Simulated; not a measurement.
# AlBH₂ (triplet): PBE, r2SCAN, PBE0, B3LYP, wB97M-V, B2PLYP over vertical spin and charge gaps, cc-pVDZ

Aim: run AlBH₂ (triplet) with these functionals over vertical spin and charge gaps, and hold them against the top wave-function level at the same points.

Method: cc-pVDZ, all electrons in the functionals, frozen cores in the correlation of double hybrids and RPA; program: unnamed code, Gaussian basis.

To be run: PBE, r2SCAN, PBE0, B3LYP, wB97M-V, B2PLYP, at charge 0, triplet; charge 0, singlet; charge 0, quintet; charge 1, doublet; charge 1, quartet.

9 further runs of the same task are left out: 3 for a known fault of the program, 6 set aside as unsound or not needed.

## Step 1: The system

The geometry is a PBE0/def2-TZVP stationary point (not a proven minimum).

4 atoms, charge 0, spin multiplicity 3.

Atoms are counted from 1 here; the program's logs count them from 0.

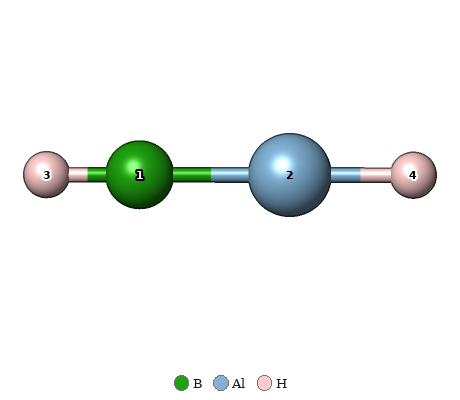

The structure; boron green, aluminium light blue, hydrogen pink; atoms are numbered from 1 in the order of the file.

No dispersion term is added; wB97M-V holds VV10 nonlocal correlation. B3LYP takes the VWN-RPA correlation.

The geometry shown and the zero of energy belong to the point charge 0, triplet. The yardstick, UCCSDTQ, and other wave-function levels (R restricted, U unrestricted, valence and pair active spaces) come from earlier runs.

## Step 2: PBE, charge 0, triplet

The input, in.yaml:

```yaml
crystal:
  periodic: [false, false, false]
  atoms:
    - {symbol: B, position_ang: [0.000000, 0.000000, 1.051329]}
    - {symbol: Al, position_ang: [0.000000, 0.000000, -0.857484]}
    - {symbol: H, position_ang: [0.000000, 0.000000, 2.234417]}
    - {symbol: H, position_ang: [0.000000, 0.000000, -2.428262]}
basis:
  gaussian: {orbitals: cc-pVDZ}
magnetization: {spin_polarized: true, initial_magnetization: 2}
hamiltonian: {xc: {name: PBE}}
output: {orbitals: {seedname: orbitals}}
```

Started as:

```
$ dft run in.yaml --threads 1 --pin off --events-out ev --progress --plain --max-ram 2816MiB --backend cpu
```

What it wrote (excerpt; [...] marks lines left out):

```text
Functional definition: PBE
  name "PBE"
  cite "Perdew, Burke & Ernzerhof, Phys. Rev. Lett. 77, 3865 (1996) doi:10.1103/PhysRevLett.77.3865"
  parent pbe
[...]
523 factors; their error is unknown
[...]
mean field -7296.99480143 eV, -268.1596128718 hartree, gradient 4.8e-6 eV, S^2 2.006622; 0 other end points of the search recorded, 0 dependent functions left out
reference -7296.99483893 eV, -268.1596142500 hartree; 11, 9 occupied and 31, 33 virtual orbitals, 523 factors
Total energy: -7296.99483893 eV, -268.1596142500 hartree
```

Run time: 0.68 s. Hardware: 1 thread of AMD EPYC 7R13, shared host.

From the report: ⟨S²⟩ of the determinant 2.007 (pure triplet: 2.00).

## Step 3: PBE, charge 0, singlet

Changes to in.yaml since step 2:

```diff
@@ -9,3 +9,3 @@
   gaussian: {orbitals: cc-pVDZ}
-magnetization: {spin_polarized: true, initial_magnetization: 2}
+magnetization: {spin_polarized: true, initial_magnetization: 0}
 hamiltonian: {xc: {name: PBE}}
```

Launched as before.

What it wrote (excerpt; [...] marks lines left out):

```text
Functional definition: PBE
  name "PBE"
  cite "Perdew, Burke & Ernzerhof, Phys. Rev. Lett. 77, 3865 (1996) doi:10.1103/PhysRevLett.77.3865"
  parent pbe
[...]
523 factors; their error is unknown
[...]
mean field -7296.75069940 eV, -268.1506422876 hartree, gradient 2.2e-5 eV, S^2 1.005052; 7 other end points of the search recorded, 0 dependent functions left out
reference -7296.75073456 eV, -268.1506435797 hartree; 10, 10 occupied and 32, 32 virtual orbitals, 523 factors
Total energy: -7296.75073456 eV, -268.1506435797 hartree
```

Wall time 3.5 s (1 thread of AMD EPYC 7R13, shared host).

From the report: ⟨S²⟩ of the determinant 1.005 (pure singlet: 0.00). The determinant is far from a pure spin state, so its energy mixes those of several spin states (harmless only where they are near-degenerate, as at dissociation).

From charge 0, triplet: +5.6 kcal/mol.

## Step 4: PBE, charge 0, quintet

Changes to in.yaml since step 3:

```diff
@@ -9,3 +9,3 @@
   gaussian: {orbitals: cc-pVDZ}
-magnetization: {spin_polarized: true, initial_magnetization: 0}
+magnetization: {spin_polarized: true, initial_magnetization: 4}
 hamiltonian: {xc: {name: PBE}}
```

Launched as before.

What it wrote (excerpt; [...] marks lines left out):

```text
Functional definition: PBE
  name "PBE"
  cite "Perdew, Burke & Ernzerhof, Phys. Rev. Lett. 77, 3865 (1996) doi:10.1103/PhysRevLett.77.3865"
  parent pbe
[...]
523 factors; their error is unknown
[...]
mean field -7291.66982640 eV, -267.9639236489 hartree, gradient 6.7e-6 eV, S^2 6.002458; 5 other end points of the search recorded, 0 dependent functions left out
reference -7291.66986338 eV, -267.9639250080 hartree; 12, 8 occupied and 30, 34 virtual orbitals, 523 factors
Total energy: -7291.66986338 eV, -267.9639250080 hartree
```

It took 2.8 s on 1 thread of AMD EPYC 7R13, shared host.

From the report: ⟨S²⟩ of the determinant 6.002 (pure quintet: 6.00).

From charge 0, triplet: +122.8 kcal/mol.

## Step 5: PBE, charge 1, doublet

Changes to in.yaml since step 4:

```diff
@@ -9,3 +9,4 @@
   gaussian: {orbitals: cc-pVDZ}
-magnetization: {spin_polarized: true, initial_magnetization: 4}
+total_charge: 1
+magnetization: {spin_polarized: true, initial_magnetization: 1}
 hamiltonian: {xc: {name: PBE}}
```

Launched as before.

What it wrote (excerpt; [...] marks lines left out):

```text
Functional definition: PBE
  name "PBE"
  cite "Perdew, Burke & Ernzerhof, Phys. Rev. Lett. 77, 3865 (1996) doi:10.1103/PhysRevLett.77.3865"
  parent pbe
[...]
523 factors; their error is unknown
[...]
mean field -7289.16177678 eV, -267.8717545255 hartree, gradient 3.8e-5 eV, S^2 0.753364; 1 other end points of the search recorded, 0 dependent functions left out
reference -7289.16181436 eV, -267.8717559065 hartree; 10, 9 occupied and 32, 33 virtual orbitals, 523 factors
Total energy: -7289.16181436 eV, -267.8717559065 hartree
```

It took 0.91 s on 1 thread of AMD EPYC 7R13, shared host.

From the report: ⟨S²⟩ of the determinant 0.753 (pure doublet: 0.75).

From charge 0, triplet: +180.6 kcal/mol.

## Step 6: PBE, charge 1, quartet

Changes to in.yaml since step 5:

```diff
@@ -10,3 +10,3 @@
 total_charge: 1
-magnetization: {spin_polarized: true, initial_magnetization: 1}
+magnetization: {spin_polarized: true, initial_magnetization: 3}
 hamiltonian: {xc: {name: PBE}}
```

Same command.

What it wrote (excerpt; [...] marks lines left out):

```text
Functional definition: PBE
  name "PBE"
  cite "Perdew, Burke & Ernzerhof, Phys. Rev. Lett. 77, 3865 (1996) doi:10.1103/PhysRevLett.77.3865"
  parent pbe
[...]
523 factors; their error is unknown
[...]
mean field -7286.15317171 eV, -267.7611903282 hartree, gradient 2.1e-5 eV, S^2 3.753895; 0 other end points of the search recorded, 0 dependent functions left out
reference -7286.15321105 eV, -267.7611917739 hartree; 11, 8 occupied and 31, 34 virtual orbitals, 523 factors
Total energy: -7286.15321105 eV, -267.7611917739 hartree
```

Run time: 1.1 s. Hardware: 1 thread of AMD EPYC 7R13, shared host.

From the report: ⟨S²⟩ of the determinant 3.754 (pure quartet: 3.75).

From charge 0, triplet: +250.0 kcal/mol.

## Step 7: r2SCAN, charge 0, triplet

Changes to in.yaml since step 6:

```diff
@@ -9,5 +9,4 @@
   gaussian: {orbitals: cc-pVDZ}
-total_charge: 1
-magnetization: {spin_polarized: true, initial_magnetization: 3}
-hamiltonian: {xc: {name: PBE}}
-output: {orbitals: {seedname: orbitals}}
+magnetization: {spin_polarized: true, initial_magnetization: 2}
+hamiltonian: {xc: {name: r2SCAN}}
+output: {forces: true}
```

The command is unchanged.

What it wrote:

```text
Functional definition: r2SCAN
  name "r2SCAN"
  cite "Furness, Kaplan, Ning, Perdew & Sun, J. Phys. Chem. Lett. 11, 8208 (2020) doi:10.1021/acs.jpclett.0c02405"
  cite "Furness, Kaplan, Ning, Perdew & Sun, J. Phys. Chem. Lett. 11, 9248 (2020) doi:10.1021/acs.jpclett.0c03077"
  parent r2scan
  parameter k0 = 0.174
  parameter k1 = 0.065
  parameter a1 = 4.9479
  exchange = r2scan_x(k0 = k0, k1 = k1, a1 = a1)
  correlation = r2scan_c
523 factors; their error is unknown
mean field evaluation 1: about -7297.6136 eV, gradient 1.8e1 eV
mean field evaluation 2: about -7290.8616 eV, gradient 2.9e1 eV
mean field evaluation 4: about -7300.8241 eV, gradient 9.9e-1 eV
mean field evaluation 8: about -7300.8075 eV, gradient 2.8e-2 eV
mean field -7300.80754071 eV, -268.2997284559 hartree, gradient 5.7e-5 eV, S^2 2.013839; 0 other end points of the search recorded, 0 dependent functions left out
the calculation of the forces begins
reference -7300.80755446 eV, -268.2997289611 hartree; 11, 9 occupied and 31, 33 virtual orbitals, 523 factors
Total energy: -7300.80755446 eV, -268.2997289611 hartree
Atom 0 at     0.000000     0.000000     1.051329 Å, force     0.000000    -0.000000    -0.036430 eV/Å
Atom 1 at     0.000000     0.000000    -0.857484 Å, force     0.000000     0.000000    -0.192145 eV/Å
Atom 2 at     0.000000     0.000000     2.234417 Å, force    -0.000000    -0.000000     0.328720 eV/Å
Atom 3 at     0.000000     0.000000    -2.428262 Å, force    -0.000000    -0.000000    -0.100145 eV/Å
Dipole moment:    -0.000000     0.000000    -0.322057 e Å
```

Run time: 1.8 s. Hardware: 1 thread of AMD EPYC 7R13, shared host.

From the report: ⟨S²⟩ of the determinant 2.014 (pure triplet: 2.00).

## Step 8: r2SCAN, charge 0, singlet

Changes to in.yaml since step 7:

```diff
@@ -9,4 +9,3 @@
   gaussian: {orbitals: cc-pVDZ}
-magnetization: {spin_polarized: true, initial_magnetization: 2}
+magnetization: {spin_polarized: true, initial_magnetization: 0}
 hamiltonian: {xc: {name: r2SCAN}}
-output: {forces: true}
```

Launched as before.

What it wrote (excerpt; [...] marks lines left out):

```text
Functional definition: r2SCAN
  name "r2SCAN"
  cite "Furness, Kaplan, Ning, Perdew & Sun, J. Phys. Chem. Lett. 11, 8208 (2020) doi:10.1021/acs.jpclett.0c02405"
  cite "Furness, Kaplan, Ning, Perdew & Sun, J. Phys. Chem. Lett. 11, 9248 (2020) doi:10.1021/acs.jpclett.0c03077"
  parent r2scan
[...]
523 factors; their error is unknown
[...]
mean field -7300.65066966 eV, -268.2939635511 hartree, gradient 3.5e-5 eV, S^2 1.010468; 7 other end points of the search recorded, 0 dependent functions left out
reference -7300.65068297 eV, -268.2939640404 hartree; 10, 10 occupied and 32, 32 virtual orbitals, 523 factors
Total energy: -7300.65068297 eV, -268.2939640404 hartree
```

Wall time 8 s (1 thread of AMD EPYC 7R13, shared host).

From the report: ⟨S²⟩ of the determinant 1.010 (pure singlet: 0.00). The determinant is far from a pure spin state, so its energy mixes those of several spin states (harmless only where they are near-degenerate, as at dissociation).

From charge 0, triplet: +3.6 kcal/mol.

## Step 9: r2SCAN, charge 0, quintet

Changes to in.yaml since step 8:

```diff
@@ -9,3 +9,4 @@
   gaussian: {orbitals: cc-pVDZ}
-magnetization: {spin_polarized: true, initial_magnetization: 0}
+magnetization: {spin_polarized: true, initial_magnetization: 4}
 hamiltonian: {xc: {name: r2SCAN}}
+output: {forces: true}
```

The command is unchanged.

What it wrote:

```text
Functional definition: r2SCAN
  name "r2SCAN"
  cite "Furness, Kaplan, Ning, Perdew & Sun, J. Phys. Chem. Lett. 11, 8208 (2020) doi:10.1021/acs.jpclett.0c02405"
  cite "Furness, Kaplan, Ning, Perdew & Sun, J. Phys. Chem. Lett. 11, 9248 (2020) doi:10.1021/acs.jpclett.0c03077"
  parent r2scan
  parameter k0 = 0.174
  parameter k1 = 0.065
  parameter a1 = 4.9479
  exchange = r2scan_x(k0 = k0, k1 = k1, a1 = a1)
  correlation = r2scan_c
523 factors; their error is unknown
mean field evaluation 1: about -7292.1577 eV, gradient 1.8e1 eV
mean field evaluation 2: about -7276.8963 eV, gradient 3.6e1 eV
mean field evaluation 4: about -7295.3465 eV, gradient 3.5e0 eV
mean field evaluation 8: about -7295.5158 eV, gradient 8.0e-2 eV
mean field evaluation 16: about -7295.4889 eV, gradient 1.6e-4 eV
mean field evaluation 32: about -7295.3810 eV, gradient 1.1e0 eV
mean field -7295.48892222 eV, -268.1042728316 hartree, gradient 1.5e-5 eV, S^2 6.005696; 4 other end points of the search recorded, 0 dependent functions left out
the calculation of the forces begins
reference -7295.48893547 eV, -268.1042733185 hartree; 12, 8 occupied and 30, 34 virtual orbitals, 523 factors
Total energy: -7295.48893547 eV, -268.1042733185 hartree
Atom 0 at     0.000000     0.000000     1.051329 Å, force    -0.000000    -0.000000     2.724037 eV/Å
Atom 1 at     0.000000     0.000000    -0.857484 Å, force     0.000000     0.000000    -0.512809 eV/Å
Atom 2 at     0.000000     0.000000     2.234417 Å, force     0.000000     0.000000     0.801386 eV/Å
Atom 3 at     0.000000     0.000000    -2.428262 Å, force    -0.000000    -0.000000    -3.012613 eV/Å
Dipole moment:     0.000000     0.000000    -0.075147 e Å
```

Run time: 4.8 s. Hardware: 1 thread of AMD EPYC 7R13, shared host.

From the report: ⟨S²⟩ of the determinant 6.006 (pure quintet: 6.00).

From charge 0, triplet: +122.7 kcal/mol.

## Step 10: r2SCAN, charge 1, doublet

Changes to in.yaml since step 9:

```diff
@@ -9,4 +9,4 @@
   gaussian: {orbitals: cc-pVDZ}
-magnetization: {spin_polarized: true, initial_magnetization: 4}
+total_charge: 1
+magnetization: {spin_polarized: true, initial_magnetization: 1}
 hamiltonian: {xc: {name: r2SCAN}}
-output: {forces: true}
```

The command is unchanged.

What it wrote (excerpt; [...] marks lines left out):

```text
Functional definition: r2SCAN
  name "r2SCAN"
  cite "Furness, Kaplan, Ning, Perdew & Sun, J. Phys. Chem. Lett. 11, 8208 (2020) doi:10.1021/acs.jpclett.0c02405"
  cite "Furness, Kaplan, Ning, Perdew & Sun, J. Phys. Chem. Lett. 11, 9248 (2020) doi:10.1021/acs.jpclett.0c03077"
  parent r2scan
[...]
523 factors; their error is unknown
[...]
mean field -7292.95384237 eV, -268.0111103653 hartree, gradient 2.5e-5 eV, S^2 0.756969; 1 other end points of the search recorded, 0 dependent functions left out
reference -7292.95385624 eV, -268.0111108752 hartree; 10, 9 occupied and 32, 33 virtual orbitals, 523 factors
Total energy: -7292.95385624 eV, -268.0111108752 hartree
```

Run time: 2.9 s. Hardware: 1 thread of AMD EPYC 7R13, shared host.

From the report: ⟨S²⟩ of the determinant 0.757 (pure doublet: 0.75).

From charge 0, triplet: +181.1 kcal/mol.

## Step 11: r2SCAN, charge 1, quartet

Changes to in.yaml since step 10:

```diff
@@ -10,3 +10,4 @@
 total_charge: 1
-magnetization: {spin_polarized: true, initial_magnetization: 1}
+magnetization: {spin_polarized: true, initial_magnetization: 3}
 hamiltonian: {xc: {name: r2SCAN}}
+output: {forces: true}
```

The command is unchanged.

What it wrote:

```text
Functional definition: r2SCAN
  name "r2SCAN"
  cite "Furness, Kaplan, Ning, Perdew & Sun, J. Phys. Chem. Lett. 11, 8208 (2020) doi:10.1021/acs.jpclett.0c02405"
  cite "Furness, Kaplan, Ning, Perdew & Sun, J. Phys. Chem. Lett. 11, 9248 (2020) doi:10.1021/acs.jpclett.0c03077"
  parent r2scan
  parameter k0 = 0.174
  parameter k1 = 0.065
  parameter a1 = 4.9479
  exchange = r2scan_x(k0 = k0, k1 = k1, a1 = a1)
  correlation = r2scan_c
523 factors; their error is unknown
mean field evaluation 1: about -7279.2989 eV, gradient 2.9e1 eV
mean field evaluation 2: about -7226.3322 eV, gradient 6.3e1 eV
mean field evaluation 4: about -7289.0218 eV, gradient 8.4e0 eV
mean field evaluation 8: about -7289.9400 eV, gradient 8.9e-2 eV
mean field evaluation 16: about -7289.9125 eV, gradient 2.7e-5 eV
mean field -7289.91249032 eV, -267.8993427393 hartree, gradient 2.7e-5 eV, S^2 3.757599; 0 other end points of the search recorded, 0 dependent functions left out
the calculation of the forces begins
reference -7289.91250446 eV, -267.8993432589 hartree; 11, 8 occupied and 31, 34 virtual orbitals, 523 factors
Total energy: -7289.91250446 eV, -267.8993432589 hartree
Atom 0 at     0.000000     0.000000     1.051329 Å, force     0.000000     0.000000     0.075862 eV/Å
Atom 1 at     0.000000     0.000000    -0.857484 Å, force     0.000000     0.000000    -0.706629 eV/Å
Atom 2 at     0.000000     0.000000     2.234417 Å, force    -0.000000    -0.000000     0.917199 eV/Å
Atom 3 at     0.000000     0.000000    -2.428262 Å, force    -0.000000    -0.000000    -0.286432 eV/Å
Dipole moment:    -0.000000     0.000000    -0.279039 e Å
```

It took 1.9 s on 1 thread of AMD EPYC 7R13, shared host.

From the report: ⟨S²⟩ of the determinant 3.758 (pure quartet: 3.75).

From charge 0, triplet: +251.2 kcal/mol.

## Step 12: PBE0, charge 0, triplet

Changes to in.yaml since step 11:

```diff
@@ -9,5 +9,4 @@
   gaussian: {orbitals: cc-pVDZ}
-total_charge: 1
-magnetization: {spin_polarized: true, initial_magnetization: 3}
-hamiltonian: {xc: {name: r2SCAN}}
-output: {forces: true}
+magnetization: {spin_polarized: true, initial_magnetization: 2}
+hamiltonian: {xc: {name: PBE0}}
+output: {forces: true, orbitals: {seedname: orbitals}}
```

Same command.

What it wrote:

```text
Functional definition: PBE0
  name "PBE0"
  cite "Adamo & Barone, J. Chem. Phys. 110, 6158 (1999) doi:10.1063/1.478522"
  cite "Perdew, Burke & Ernzerhof, Phys. Rev. Lett. 77, 3865 (1996) doi:10.1103/PhysRevLett.77.3865"
  parent pbe
  parameter a = 0.25
  parameter kappa = 0.804
  parameter beta = 0.06672455060314922
  exchange = (1 - a)*pbe_x(kappa = kappa, mu = beta*pi^2/3) + a*exact_x
  correlation = pbe_c(beta = beta)
401 factors; integrals over basis functions are off by at most 9.7e-4 eV
mean field evaluation 1: about -7295.5747 eV, gradient 1.6e1 eV
mean field evaluation 2: about -7293.1996 eV, gradient 2.1e1 eV
mean field evaluation 4: about -7297.8290 eV, gradient 3.8e-1 eV
mean field evaluation 8: about -7297.8744 eV, gradient 4.6e-2 eV
mean field evaluation 16: about -7297.8744 eV, gradient 2.3e-5 eV
mean field -7297.87444267 eV, -268.1919390912 hartree, gradient 2.3e-5 eV, S^2 2.007025; 0 other end points of the search recorded, 0 dependent functions left out
the calculation of the forces begins
reference -7297.87447075 eV, -268.1919401231 hartree; 11, 9 occupied and 31, 33 virtual orbitals, 401 factors
Total energy: -7297.87447075 eV, -268.1919401231 hartree
Atom 0 at     0.000000     0.000000     1.051329 Å, force    -0.000000     0.000000    -0.152558 eV/Å
Atom 1 at     0.000000     0.000000    -0.857484 Å, force     0.000000    -0.000000    -0.063692 eV/Å
Atom 2 at     0.000000     0.000000     2.234417 Å, force    -0.000000    -0.000000     0.322744 eV/Å
Atom 3 at     0.000000     0.000000    -2.428262 Å, force    -0.000000     0.000000    -0.106494 eV/Å
Dipole moment:    -0.000000     0.000000    -0.329530 e Å
```

It took 1 s on 1 thread of AMD EPYC 7R13, shared host.

From the report: ⟨S²⟩ of the determinant 2.007 (pure triplet: 2.00).

## Step 13: PBE0, charge 0, singlet

Changes to in.yaml since step 12:

```diff
@@ -9,4 +9,4 @@
   gaussian: {orbitals: cc-pVDZ}
-magnetization: {spin_polarized: true, initial_magnetization: 2}
+magnetization: {spin_polarized: true, initial_magnetization: 0}
 hamiltonian: {xc: {name: PBE0}}
-output: {forces: true, orbitals: {seedname: orbitals}}
+output: {orbitals: {seedname: orbitals}}
```

Launched as before.

What it wrote (excerpt; [...] marks lines left out):

```text
Functional definition: PBE0
  name "PBE0"
  cite "Adamo & Barone, J. Chem. Phys. 110, 6158 (1999) doi:10.1063/1.478522"
  cite "Perdew, Burke & Ernzerhof, Phys. Rev. Lett. 77, 3865 (1996) doi:10.1103/PhysRevLett.77.3865"
  parent pbe
[...]
401 factors; integrals over basis functions are off by at most 9.7e-4 eV
[...]
mean field -7297.62774040 eV, -268.1828729499 hartree, gradient 7.5e-5 eV, S^2 1.006061; 3 other end points of the search recorded, 0 dependent functions left out
reference -7297.62776667 eV, -268.1828739155 hartree; 10, 10 occupied and 32, 32 virtual orbitals, 401 factors
Total energy: -7297.62776667 eV, -268.1828739155 hartree
```

Wall time 2.4 s (1 thread of AMD EPYC 7R13, shared host).

From the report: ⟨S²⟩ of the determinant 1.006 (pure singlet: 0.00). The determinant is far from a pure spin state, so its energy mixes those of several spin states (harmless only where they are near-degenerate, as at dissociation).

From charge 0, triplet: +5.7 kcal/mol.

The fields below are evaluated on a grid from the run's orbitals.

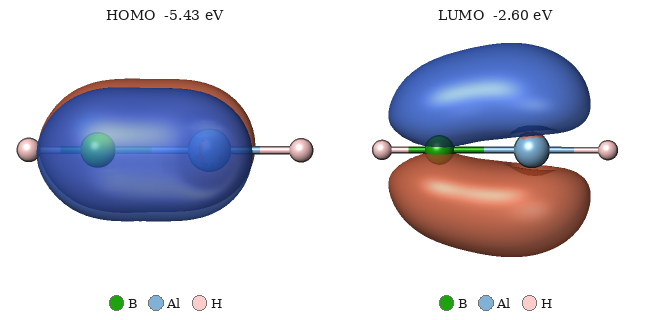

Frontier orbitals at PBE0/cc-pVDZ (alpha spin); each surface holds 70 % of the orbital's density, blue and red mark the sign.

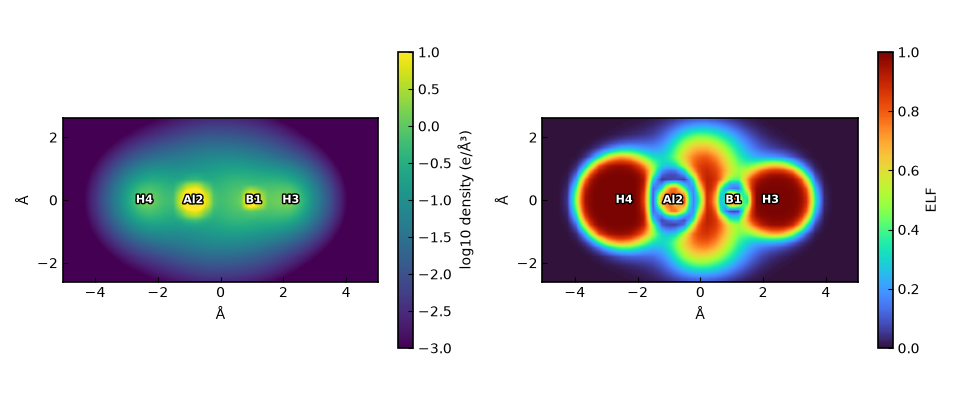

Density (left) and ELF (right) in a plane through or near 4 of the atoms.

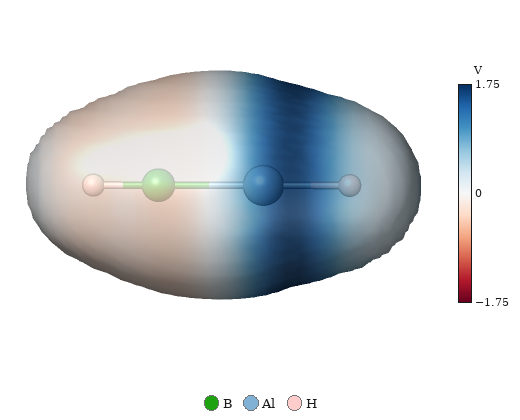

The potential that a unit positive charge feels on the 0.002 e/bohr³ surface, from -0.34 V near B1 to 1.75 V near Al2.

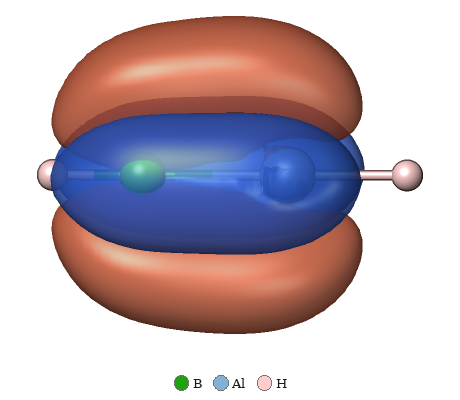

Spin density at ±0.01 e/Å³ (alpha excess blue, beta excess red).

(Continued in part 2 of 3.)
